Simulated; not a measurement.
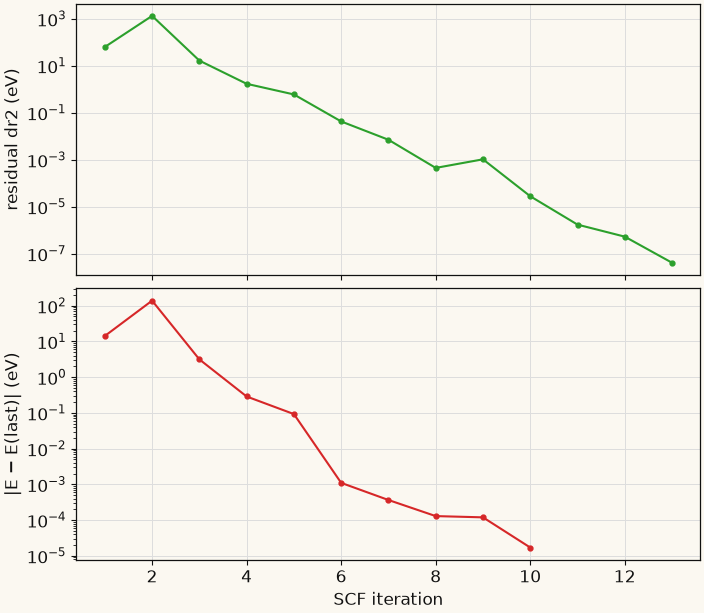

The plot shows the SCF iterations of a calculation: density residual dr2, distance of the Harris–Foulkes energy from its last value. Energy differences below 3 × 10⁻⁶ eV aren't drawn. The starting density is a sum of atomic densities corrected by a trained network.

Cu6Sn5 (22 atoms in the cell, total charge +4), run with an electronic-structure code.

```
crystal:
  lattice:
    - [5.518, -3.644, 0.0]
    - [5.518, 3.644, 0.0]
    - [-1.5072309518, 0.0, 9.7248925885]
  atoms:
    - { symbol: Cu, position: [0.6297308695, 0.5736123602, 0.2037215934] }
    - { symbol: Cu, position: [0.4263876398, 0.3702691305, 0.2962784066] }
    - { symbol: Cu, position: [0.3702691305, 0.4263876398, 0.7962784066] }
    - { symbol: Cu, position: [0.5736123602, 0.6297308695, 0.7037215934] }
    - { symbol: Cu, position: [0.8024084025, 0.8109091578, 0.6097650495] }
    - { symbol: Cu, position: [0.1890908422, 0.1975915975, 0.8902349505] }
    - { symbol: Cu, position: [0.1975915975, 0.1890908422, 0.3902349505] }
    - { symbol: Cu, position: [0.8109091578, 0.8024084025, 0.1097650495] }
    - { symbol: Cu, position: [0.0, 0.0, 0.0] }
    - { symbol: Cu, position: [0.0, 0.0, 0.5] }
    - { symbol: Cu, position: [0.8392660429, 0.1607339571, 0.25] }
    - { symbol: Cu, position: [0.1607339571, 0.8392660429, 0.75] }
    - { symbol: Sn, position: [0.2294076758, 0.5540636325, 0.5282419046] }
    - { symbol: Sn, position: [0.4459363675, 0.7705923242, 0.9717580954] }
    - { symbol: Sn, position: [0.7705923242, 0.4459363675, 0.4717580954] }
    - { symbol: Sn, position: [0.5540636325, 0.2294076758, 0.0282419046] }
    - { symbol: Sn, position: [0.6309536186, 0.9408268008, 0.3575479751] }
    - { symbol: Sn, position: [0.0591731992, 0.3690463814, 0.1424520249] }
    - { symbol: Sn, position: [0.3690463814, 0.0591731992, 0.6424520249] }
    - { symbol: Sn, position: [0.9408268008, 0.6309536186, 0.8575479751] }
    - { symbol: Sn, position: [0.2010904115, 0.7989095885, 0.25] }
    - { symbol: Sn, position: [0.7989095885, 0.2010904115, 0.75] }
kpoints:
  mp_grid: { grid: [6, 6, 4] }
scf:
  occupations: { method: fermi_dirac, width: 0.05 }
  max_iter: 60
hamiltonian:
  xc: pbe
  pseudopotentials: { kind: paw }
output:
  forces: true
  stress: true
  populations: true
  efg:
    quadrupole_moments_barn: { Cu: -0.22, Sn: -0.132 }
    contact_densities: true
total_charge: 4
```

Launched with:
```bash
dft run input.yaml --threads 4 --pin off --max-ram 8192MiB --backend cpu --events-out ev --progress --plain --runs-dir out
```

How did this run end?

Converged, in 13 iterations. The residual falls unevenly and jumps up by a factor of two or more twice on the way down, most sharply at step 2 (by a factor of about 20).

Is anything amiss with this input?

The input holds a fault (a charge that the system can't hold). The SCF closed all the same, which doesn't make the results meaningful for the real system.

Time and hardware: the run behind this (22 atoms in its input) took 2.7 min of wall time on 4 threads of Arm Neoverse V2. The host was shared, so the time is rough. The program was a development build.
